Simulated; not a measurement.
Single-point calculation of AlCu3

The run: single-point calculation of AlCu3 (R-3m, 4 atoms in the cell). Method and program: DFT PBE, scalar-relativistic, plane waves, PAW, PAW set soft_1, no spin polarisation.

The structure derives from a Materials Project entry. Figures and captions count atoms from 1; the log counts them from 0 in places.

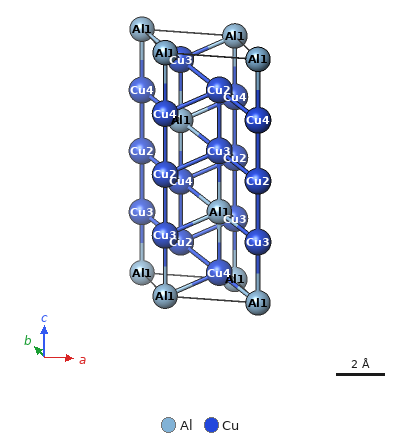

**Figure 1.** The structure as given in the input (ball-and-stick view of the cell 3 times as large as that of the calculation, set on its symmetry axes, seen slightly off an axis; atoms are numbered from 1 in the order of the input). An atom can appear more than once, as a periodic image. Near neighbours in the periodic cell (some may lie outside the picture): Al has 8 Cu at 2.50 to 2.64 Å; Cu has 8 Cu at 2.50 to 2.64 Å; Cu has 4 Al at 2.50 to 2.64 Å and 4 Cu at 2.50 to 2.64 Å.

**Input file**
```yaml
crystal:
  lattice:
    - [0.119501677, 2.9875419248, 2.9875419248]
    - [2.9875419248, 0.119501677, 2.9875419248]
    - [2.9875419248, 2.9875419248, 0.119501677]
  atoms:
    - { symbol: Al, position: [0.0, 0.0, 0.0] }
    - { symbol: Cu, position: [0.5, 0.5, 0.5] }
    - { symbol: Cu, position: [0.25, 0.25, 0.25] }
    - { symbol: Cu, position: [0.75, 0.75, 0.75] }
basis:
  ecutwfc: 520.0
kpoints:
  mp_grid: { grid: [14, 14, 14] }
hamiltonian:
  xc: pbe
  pseudopotentials: { kind: paw, paw: { folder: soft_1 } }
scf:
  occupations: { method: gaussian, width: 0.15 }
output:
  forces: true
  stress: true
  eigenvalues: true
  write_density: true
  write_potential: true
  elf: true
  volumetric_format: npy
```

Launch command:
```bash
dft run input.yaml --threads 2 --pin off --max-ram 4096MiB --backend cpu --events-out ev --progress --plain --runs-dir out
```

**The program's output**
```
Engine: dft, x86_64-unknown-linux-gnu
Pseudopotentials: kind: paw
Pseudopotential: Al, paw, valence charge 3, recommended cutoff 420 eV (normal), [file]
Pseudopotential: Cu, paw, valence charge 19, recommended cutoff 420 eV (normal), [file]
Functional definition: PBE
  parameter kappa = 0.804
  parameter beta = 0.06672455060314922
  exchange = pbe_x(kappa = kappa, mu = beta*pi^2/3)
  correlation = pbe_c(beta = beta)
Crystal: 4 atoms, lattice volume = 50.132 Å³
Basis set: ecut = 520 eV, 1333 PW (Γ), exchange–correlation on 64×64×64 points (8 copies of the dense FFT grid, shifted against one another)
Bands: 36, of which v1, the nominal top of the filled ones, is band 30 counted from 1 (29 counted from 0)
Symmetry: 12 space group operations
Space group: R-3m (ITA 166), of the structure as read, at distance tolerance 3.7e-5 Å
k-points: 288 of 2744
Non-local potential: Al, projectors of the file, l = 0: 2, l = 1: 2, l = 2: 1
Non-local potential: Cu, projectors of the file, l = 0: 3, l = 1: 2, l = 2: 3, l = 3: 1
PAW form: soft (Blöchl's): semilocal exchange-correlation on the pseudo side does not see the compensation charge
PAW one-centre angular grid: Al, 110 points (default); XC on 64 Gauss nodes
PAW one-centre angular grid: Cu, 590 points (default); XC on 64 Gauss nodes
Initial density: superposition of atomic densities (chi_scale 0.1, normalization cell, long waves kept (reshape's long-wave potential 0.00 eV rms))
Initial wavefunctions: pseudopotential atomic-orbital guess
Functional: x = pbe(κ = 0.804, μ = 0.2195149727645171), c = pbe(β = 0.06672455060314922)
SCF iter   1: F=—  HF=-20417.906781 eV  |F-HF|=—  |Δ(HF+E_count)|=         —  Δρ=2.86e-1  dr2=2.69e1  ethr=3.10e-3  ⟨swp⟩=4.5  Hψ=34455  notcnv=0
preconditioner: auto → Kerker (q_TF=auto, 2.811 Å⁻¹)  [metal: Δε(μ)=0.010 eV  Ē_g=7.389 eV  σ=0.150 eV  W_gap=0.04  n_scr=14 (ndim 8)  ℏωp=31.5 eV  f_vac=0.000  D(μ)=1.67/eV (n_scr^D=14)]
SCF iter   2: F=—  HF=-20414.460762 eV  |F-HF|=—  |Δ(HF+E_count)|=    3.45e0  Δρ=7.64e-2  dr2=2.68e0  ethr=3.10e-3  ⟨swp⟩=2.0  Hψ=22311  notcnv=0  defer=345
SCF iter   3: F=—  HF=-20413.817530 eV  |F-HF|=—  |Δ(HF+E_count)|=   6.43e-1  Δρ=4.89e-2  dr2=1.11e0  ethr=3.10e-3  ⟨swp⟩=2.0  Hψ=13917  notcnv=0  defer=357
SCF iter   4: F=—  HF=-20413.636435 eV  |F-HF|=—  |Δ(HF+E_count)|=   1.81e-1  Δρ=1.01e-2  dr2=5.57e-2  ethr=1.86e-3  ⟨swp⟩=2.0  Hψ=15321  notcnv=0  defer=357
SCF iter   5: F=—  HF=-20413.673949 eV  |F-HF|=—  |Δ(HF+E_count)|=   3.75e-2  Δρ=6.90e-3  dr2=1.33e-2  ethr=9.28e-5  ⟨swp⟩=2.0  Hψ=18922  notcnv=0  defer=356
SCF iter   6: F=—  HF=-20413.670751 eV  |F-HF|=—  |Δ(HF+E_count)|=   3.20e-3  Δρ=1.35e-3  dr2=6.28e-4  ethr=2.22e-5  ⟨swp⟩=2.0  Hψ=18032  notcnv=0  defer=356
SCF iter   7: F=—  HF=-20413.671837 eV  |F-HF|=—  |Δ(HF+E_count)|=   1.09e-3  Δρ=5.42e-4  dr2=1.70e-4  ethr=1.05e-6  ⟨swp⟩=2.0  Hψ=18626  notcnv=0  defer=356
SCF iter   8: F=—  HF=-20413.671801 eV  |F-HF|=—  |Δ(HF+E_count)|=   3.52e-5  Δρ=1.25e-4  dr2=1.15e-5  ethr=2.83e-7  ⟨swp⟩=2.0  Hψ=14109  notcnv=0  defer=356
SCF iter   9: F=—  HF=-20413.671802 eV  |F-HF|=—  |Δ(HF+E_count)|=   8.29e-8  Δρ=3.32e-5  dr2=6.56e-7  ethr=1.92e-8  ⟨swp⟩=2.0  Hψ=14986  notcnv=0  defer=355
SCF iter  10: F=—  HF=-20413.671801 eV  |F-HF|=—  |Δ(HF+E_count)|=   2.63e-7  Δρ=8.07e-6  dr2=2.14e-8  ethr=1.67e-10  ⟨swp⟩=12.3  Hψ=71283  notcnv=0
SCF iter  11: F=-20413.671801 eV  HF=-20413.671801 eV  |F-HF|=1.61e-8  |Δ(HF+E_count)|=   5.49e-9  Δρ=4.61e-6  dr2=6.67e-9  ethr=3.57e-11  ⟨swp⟩=6.0  Hψ=53078  notcnv=0
SCF 1 converged in 11 iterations: F = -20413.671801 eV  dr2 = 6.67e-9
  greatest PAW one-centre occupation: 0.999 electrons in one spin orbital (limit 2), on the Cu atom at site 1 (counted from 0), in its partial waves of l = 0
```

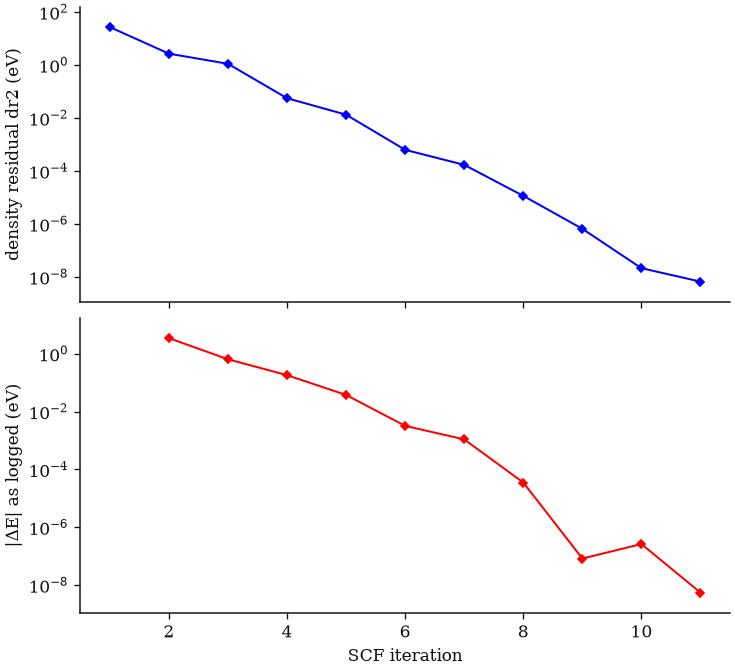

**Figure 2.** Convergence of the self-consistent field: density residual dr2 and size of the energy change against the SCF iteration. The residual falls at every step.

```
SCF converged after 11 iterations
Free energy (F): -20413.671801 eV
Harris-Foulkes:  -20413.671801 eV  (|F-HF|=1.61e-8)
Internal energy: -20413.660907 eV  (E = F + TS)
E sigma→0 (E₀):  -20413.666354 eV
Entropy (-TS):   -0.010895 eV (-2.724 meV/atom)
Fermi energy:    14.406327 eV
--- Per-component energies (eV) ---
  E_band       = -1209.426069
  E_kinetic    = 808.071699
  E_local      = -15461.747220  (includes V_loc(G=0)·N_el)
  E_nonlocal   = 2678.527125
  E_hartree    = 6644.955026
  E_xc         = -245.667286
  E_vxc        = -297.788692  (∫ρ·V_xc dr)
  E_paw        = -5913.559712  (= ΣΔE_a)
  E_vpaw       = -2226.403726  (= ΣTr[D̂ρ^β])
  E_aug_tail   = 0.001123  (compensation charges beyond the density's cutoff)
  E_ewald      = -8924.241662
  E_smearing   = -0.010895  (= −TS)
  E_closure    = -0.000000  (closes the sum)
  Σ components = -20413.671801   (vs F -20413.671801, Δ=0.00e0)
--- Forces (eV/Å), atoms counted from 1 ---
  atom   1  Al     0.00000000     0.00000000     0.00000000
  atom   2  Cu     0.00000000     0.00000000     0.00000000
  atom   3  Cu     0.00659387     0.00659387     0.00659387
  atom   4  Cu    -0.00659387    -0.00659387    -0.00659387
  max |Σ_I F_I| component: 1.39e-17 eV/Å
--- Stress (GPa, compression-positive) ---
        0.633288      -3.578070      -3.578070
       -3.578070       0.633288      -3.578070
       -3.578070      -3.578070       0.633288
  P = ⅓ Tr σ = 0.6333 GPa (6.333 kbar)
--- Band table (eV; the first three rows and the last of 288) ---
  k-point 0: bands = ["-98.7339", "-98.7320", "-98.4175", "-56.1181", "-56.1181", "-56.1122", "-56.1122", "-56.0822", "-56.0734", "-55.7940", "-55.7940", "-55.7737", "4.0329", "9.8686", "9.8686", "9.8908", "9.9564", "9.9564", "10.6825", "10.6825", "10.8265", "11.6389", "11.7228", "11.7228", "11.8532", "11.8532", "11.9993", "11.9993", "17.3371", "17.8340", "18.3263", "18.3263", "18.5548", "18.5548", "19.4343", "20.7203"]
  k-point 1: bands = ["-98.7338", "-98.7320", "-98.4175", "-56.1182", "-56.1180", "-56.1122", "-56.1120", "-56.0822", "-56.0735", "-55.7940", "-55.7939", "-55.7737", "4.1036", "9.8213", "9.8495", "9.9146", "9.9764", "10.0087", "10.6794", "10.6921", "10.8160", "11.6079", "11.6651", "11.6756", "11.8747", "11.8852", "11.9881", "11.9942", "17.0608", "17.1669", "17.9048", "18.2201", "18.6793", "18.9903", "19.8946", "20.7811"]
  k-point 2: bands = ["-98.7338", "-98.7321", "-98.4175", "-56.1184", "-56.1180", "-56.1125", "-56.1117", "-56.0820", "-56.0738", "-55.7941", "-55.7938", "-55.7736", "4.3148", "9.7925", "9.8327", "9.8419", "10.0795", "10.1111", "10.6717", "10.6989", "10.7840", "11.5070", "11.5383", "11.5817", "11.9098", "11.9296", "11.9611", "11.9870", "15.7595", "16.7811", "17.4754", "18.4111", "18.7750", "19.2133", "19.9802", "20.4781"]
  k-point 287: bands = ["-98.7329", "-98.7328", "-98.4176", "-56.1168", "-56.1168", "-56.1139", "-56.1139", "-56.0778", "-56.0774", "-55.7936", "-55.7936", "-55.7744", "6.6750", "7.2148", "9.9890", "9.9890", "10.4036", "10.4036", "10.5287", "10.7022", "10.7022", "11.0598", "11.0598", "11.1810", "11.9348", "11.9348", "12.0168", "12.0168", "12.2810", "17.3475", "17.3475", "17.4877", "17.4877", "18.3582", "20.2173", "24.3571"]
```

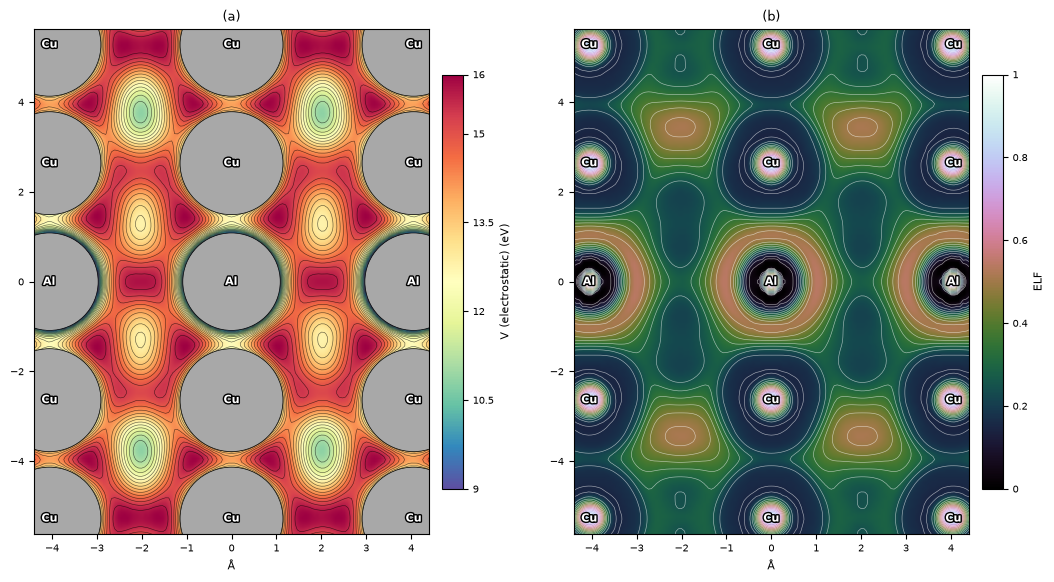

**Figure 3.** (a) electrostatic potential energy of an electron; (b) ELF on the (010) plane of the conventional cell. Grey discs, where drawn, cover atomic cores. Atoms in the plane: Al and Cu. Cu–Cu (2.64 Å): the ELF is about 0.20 at the midpoint; no shared electron pair. Al–Cu (2.64 Å): the ELF is about 0.40 at the midpoint, which marks metallic bonding. The strong features right at Cu lie inside the PAW spheres (semicore, d or f shells) and say nothing about bonding. Outside the cores the potential energy rises away from the atoms and is highest about 1.5 Å from the nearest atoms; outside the discs it spans about 6 eV, and its zero is arbitrary. The fields are those of the smooth PAW valence density.

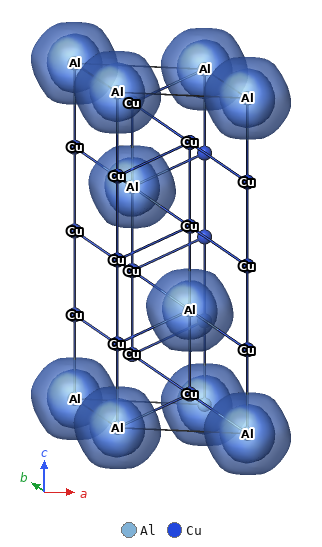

**Figure 4.** Isosurface of the ELF at 0.45 (blue), seen slightly off an axis. Only the valence region is drawn (cores and ρ < 0.01 e/Å³ removed). Sticks mark near contacts. The outline is the cell set on symmetry axes. Values along the shortest contacts: Al–Cu (2.50 Å): the ELF is about 0.40 at the midpoint (metallic bonding. Cu–Cu (2.50 Å): the ELF is about 0.20 at the midpoint; no localised pair between them.

**Key numbers**

```csv
quantity,value
outcome,converged
space group (tolerance 0.01 Å),R-3m (166)
electrons treated,60
free energy,−20413.6718 eV
Fermi energy,14.406 eV
gap on the k-point mesh,none (metallic)
pressure,0.63 GPa
largest force (length of the vector),0.011 eV/Å
hardware,"2 threads of Intel Xeon (Granite Rapids), 32 GiB of memory available, shared host"
wall time,14 s (CPU time 28 s)
peak memory,0.76 GiB
```
